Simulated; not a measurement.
## Run report: Al₂Cu (charge −0.2), single-point calculation

System: Al₂Cu (3 atoms in the cell, total charge −0.2).
Method: DFT PBE, scalar-relativistic, plane waves, PAW, no spin polarisation.

The structure derives from a Materials Project entry. Figures and captions count atoms from 1; the log counts them from 0 in places.

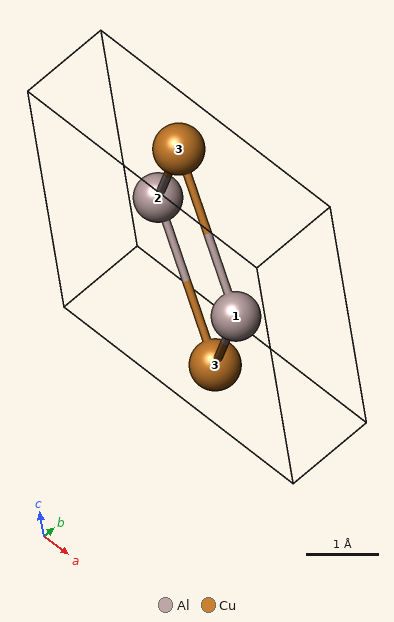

**Figure 1.** The input geometry (ball-and-stick view of the cell of the calculation, seen slightly off an axis; atoms are numbered from 1 in the order of the input). Near neighbours in the crystal (not all of them lie inside the picture): Al has 4 Cu at 2.48 Å; Cu has 8 Al at 2.48 Å.

Results in brief

- outcome: converged
- space group (tolerance 0.01 Å): I4/mmm (139)
- electrons treated: 25.200
- free energy: −7698.8189 eV
- Fermi energy: 9.677 eV
- gap on the k-point mesh: none (metallic)
- pressure: 0.30 GPa
- largest force (length of the vector): under 0.001 eV/Å
- hardware: 2 threads of Intel Xeon (Granite Rapids), 32 GiB of memory available, shared host
- wall time: 13 s (CPU time 26 s)
- peak memory: 0.5 GiB

The input
```yaml
crystal:
  lattice:
    - [-2.0303375, 2.0303375, 2.851094]
    - [2.0303375, -2.0303375, 2.851094]
    - [2.0303375, 2.0303375, -2.851094]
  atoms:
    - { symbol: Al, position: [0.75, 0.25, 0.5] }
    - { symbol: Al, position: [0.25, 0.75, 0.5] }
    - { symbol: Cu, position: [0.5, 0.5, 0.0] }
total_charge: -0.2
basis:
  ecutwfc: 500
  fft_grid_basis: typed
kpoints:
  mp_grid: { grid: [12, 12, 12] }
hamiltonian:
  xc: pbe
  pseudopotentials: { kind: paw }
scf:
  occupations: { method: gaussian, width: 0.05 }
output:
  forces: true
  stress: true
  eigenvalues: true
  bader: true
  write_density: true
  volumetric_format: npy
```

Run as:
```bash
dft run input.yaml --threads 2 --pin off --max-ram 4096MiB --backend cpu --events-out ev --progress --plain --runs-dir out
```

Log
```
Engine: dft, x86_64-unknown-linux-gnu
Pseudopotentials: kind: paw
Pseudopotential: Al, paw, valence charge 3, recommended cutoff 420 eV (normal), Al.paw
Pseudopotential: Cu, paw, valence charge 19, recommended cutoff 420 eV (normal), Cu.paw
Functional definition: PBE
  parameter kappa = 0.804
  parameter beta = 0.06672455060314922
  exchange = pbe_x(kappa = kappa, mu = beta*pi^2/3)
  correlation = pbe_c(beta = beta)
Crystal: 3 atoms, lattice volume = 47.012 Å³
Basis set: ecut = 500 eV, 1243 PW (Γ), exchange–correlation on 60×60×60 points (8 copies of the dense FFT grid, shifted against one another)
Bands: 17, of which v1, the nominal top of the filled ones, is band 13 counted from 1 (12 counted from 0)
Symmetry: 16 space group operations
Space group: I4/mmm (ITA 139), of the structure as read, at distance tolerance 3.6e-5 Å
k-points: 163 of 1728
Non-local potential: Al, projectors of the file, l = 0: 2, l = 1: 2, l = 2: 1
Non-local potential: Cu, projectors of the file, l = 0: 3, l = 1: 2, l = 2: 3, l = 3: 1
PAW form: soft (Blöchl's): semilocal exchange-correlation on the pseudo side does not see the compensation charge
PAW one-centre angular grid: Al, 110 points (default); XC on 64 Gauss nodes
PAW one-centre angular grid: Cu, 590 points (default); XC on 64 Gauss nodes
Initial density: superposition of atomic densities (neutral atoms scaled as one to the charged cell's electrons: chi_scale 0, normalization atom), corrected by the library's trained network
Initial wavefunctions: pseudopotential atomic-orbital guess
Functional: x = pbe(κ = 0.804, μ = 0.2195149727645171), c = pbe(β = 0.06672455060314922)
SCF iter   1: F=—  HF=-7699.910213 eV  |F-HF|=—  |Δ(HF+E_count)|=         —  Δρ=1.62e-1  dr2=8.95e0  ethr=1.77e-3  ⟨swp⟩=5.3  Hψ=14189  notcnv=0
preconditioner: auto → Kerker (q_TF=auto, 2.459 Å⁻¹)  [metal: Δε(μ)=0.020 eV  Ē_g=7.555 eV  σ=0.050 eV  W_gap=0.22  n_scr=14 (ndim 8)  ℏωp=22.5 eV  f_vac=0.001  D(μ)=1.02/eV (n_scr^D=8)]
SCF iter   2: F=—  HF=-7698.997589 eV  |F-HF|=—  |Δ(HF+E_count)|=   9.13e-1  Δρ=4.19e-2  dr2=8.89e-1  ethr=1.77e-3  ⟨swp⟩=2.0  Hψ=6642  notcnv=0  defer=44
SCF iter   3: F=—  HF=-7698.853870 eV  |F-HF|=—  |Δ(HF+E_count)|=   1.44e-1  Δρ=2.03e-2  dr2=2.44e-1  ethr=1.77e-3  ⟨swp⟩=2.1  Hψ=4636  notcnv=0  defer=45
SCF iter   4: F=—  HF=-7698.820894 eV  |F-HF|=—  |Δ(HF+E_count)|=   3.30e-2  Δρ=3.95e-3  dr2=1.62e-2  ethr=9.69e-4  ⟨swp⟩=2.5  Hψ=4439  notcnv=0  defer=45
SCF iter   5: F=—  HF=-7698.818892 eV  |F-HF|=—  |Δ(HF+E_count)|=   2.00e-3  Δρ=1.51e-3  dr2=7.88e-4  ethr=6.43e-5  ⟨swp⟩=2.8  Hψ=5721  notcnv=0  defer=47
SCF iter   6: F=—  HF=-7698.818887 eV  |F-HF|=—  |Δ(HF+E_count)|=   4.58e-6  Δρ=2.40e-4  dr2=4.74e-5  ethr=3.13e-6  ⟨swp⟩=2.5  Hψ=4805  notcnv=0  defer=47
SCF iter   7: F=—  HF=-7698.818918 eV  |F-HF|=—  |Δ(HF+E_count)|=   3.13e-5  Δρ=9.28e-5  dr2=6.29e-6  ethr=1.88e-7  ⟨swp⟩=2.0  Hψ=3933  notcnv=0  defer=47
SCF iter   8: F=—  HF=-7698.818920 eV  |F-HF|=—  |Δ(HF+E_count)|=   2.00e-6  Δρ=1.44e-5  dr2=1.18e-7  ethr=2.50e-8  ⟨swp⟩=2.0  Hψ=4113  notcnv=0  defer=47
SCF iter   9: F=-7698.818920 eV  HF=-7698.818920 eV  |F-HF|=1.41e-10  |Δ(HF+E_count)|=   3.00e-8  Δρ=1.64e-6  dr2=8.16e-10  ethr=3.97e-10  ⟨swp⟩=5.5  Hψ=10988  notcnv=0
the search or the solves at the SCF's close seem to have found levels that the self-consistency loop had missed (the run counts 1). By its estimate they hold under 1e-12 electrons; where the run keeps them, the occupations were computed again with them
SCF 1 converged in 9 iterations: F = -7698.818920 eV  dr2 = 8.16e-10
  greatest PAW one-centre occupation: 1.000 electrons in one spin orbital (limit 2), on the Cu atom at site 2 (counted from 0), in its partial waves of l = 0
```

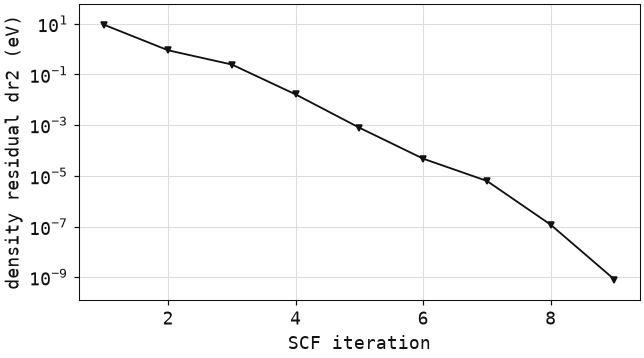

**Figure 2.** Convergence of the self-consistent field: density residual dr2 against the SCF iteration. The residual falls at every step.

```
SCF converged after 9 iterations
Free energy (F): -7698.818920 eV
Harris-Foulkes:  -7698.818920 eV  (|F-HF|=1.41e-10)
Internal energy: -7698.817803 eV  (E = F + TS)
E sigma→0 (E₀):  -7698.818362 eV
Entropy (-TS):   -0.001117 eV (-0.372 meV/atom)
Fermi energy:    9.676509 eV
--- Per-component energies (eV) ---
  E_band       = -488.663541
  E_kinetic    = 348.968918
  E_local      = -5882.137407  (includes V_loc(G=0)·N_el)
  E_nonlocal   = 402.499609
  E_hartree    = 2633.410816
  E_xc         = -172.544321
  E_vxc        = -178.156370  (∫ρ·V_xc dr)
  E_paw        = -2590.853728  (= ΣΔE_a)
  E_vpaw       = -446.658617  (= ΣTr[D̂ρ^β])
  E_aug_tail   = 0.000146  (compensation charges beyond the density's cutoff)
  E_ewald      = -2438.161835
  E_smearing   = -0.001117  (= −TS)
  E_closure    = 0.000000  (closes the sum)
  E_deformation_potential = -3.259775  (in the stress; not in F)
  Σ components = -7698.818920   (vs F -7698.818920, Δ=0.00e0)
--- Forces (eV/Å), atoms counted from 1 ---
  atom   1  Al     0.00000000     0.00000000     0.00000000
  atom   2  Al     0.00000000     0.00000000     0.00000000
  atom   3  Cu    -0.00000000    -0.00000000     0.00000000
  max |Σ_I F_I| component: 6.94e-18 eV/Å
--- Stress (GPa, compression-positive) ---
        0.036707       0.000000       0.000000
        0.000000       0.036707       0.000000
       -0.000000       0.000000       0.839736
  P = ⅓ Tr σ = 0.3044 GPa (3.044 kbar)
--- Band table (eV; the first three rows and the last of 163) ---
  k-point 0: bands = ["-104.4212", "-61.7673", "-61.7673", "-61.7628", "-0.9103", "4.8705", "4.8780", "4.8780", "5.4458", "5.4584", "12.2800", "12.2800", "12.3261", "12.3328", "12.4054", "12.4054", "13.7548"]
  k-point 1: bands = ["-104.4212", "-61.7673", "-61.7673", "-61.7628", "-0.7855", "4.8389", "4.8899", "4.8978", "5.4248", "5.4669", "10.9643", "11.0254", "11.7926", "11.8343", "13.8141", "13.8890", "14.5502"]
  k-point 2: bands = ["-104.4212", "-61.7673", "-61.7673", "-61.7628", "-0.4125", "4.7316", "4.9492", "4.9586", "5.3545", "5.4966", "9.8103", "9.8681", "10.5503", "11.0910", "12.9468", "15.4337", "15.5356"]
  k-point 162: bands = ["-104.4212", "-61.7673", "-61.7673", "-61.7629", "3.2632", "3.5229", "4.2588", "5.4026", "5.4026", "5.6169", "5.7250", "7.3585", "7.3585", "9.7709", "10.8965", "18.3853", "20.1088"]
--- Bader charges: 3 sites ---
  site symbol  charge [e]  shift [e]
     0     Al      1.3771     0.0022
     1     Al      1.3771     0.0022
     2     Cu     -2.9543     0.0044
  estimated error of the sums over rays = 2.6e-4 e
```

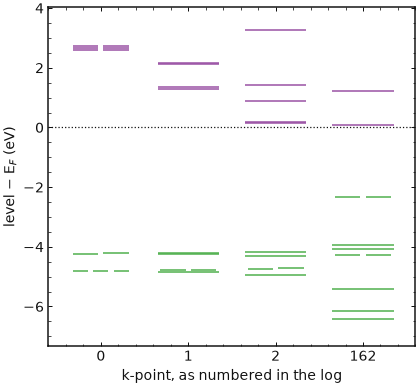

**Figure 3.** Kohn–Sham levels near the Fermi level (dotted) at the few k-points that the log prints; levels within 0.02 eV of each other stand side by side. The system is metallic on the full mesh.
